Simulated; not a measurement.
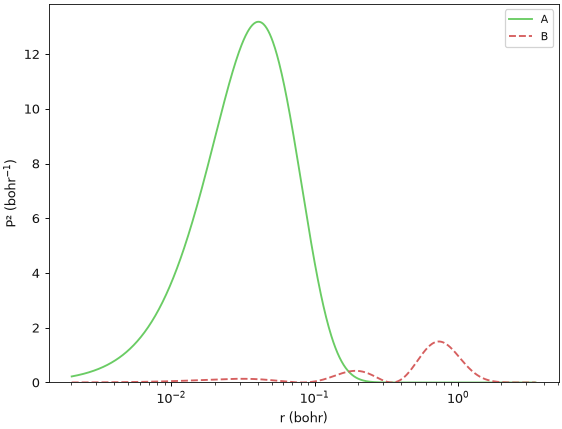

The Mn⁴⁺ ion in the configuration [Ar] 3d3. Computed with the in-house radial solver: non-relativistic Kohn-Sham, BP86, spin-unpolarised, spherical densities, point nucleus.

The plot shows the radial probability densities P² of 1s and 3s.

Which curve belongs to which orbital?

A is 1s; B is 3s. 1s: outer maximum at 0.0405 bohr, ⟨r⟩ = 0.0616 bohr, 0 nodes, eigenvalue −6435 eV; 3s: outer maximum at 0.737 bohr, ⟨r⟩ = 0.841 bohr, 2 nodes, eigenvalue −140.8 eV.

The run behind this took 0.06 s of wall time on one thread of Arm Neoverse V2. The host was shared with other jobs.
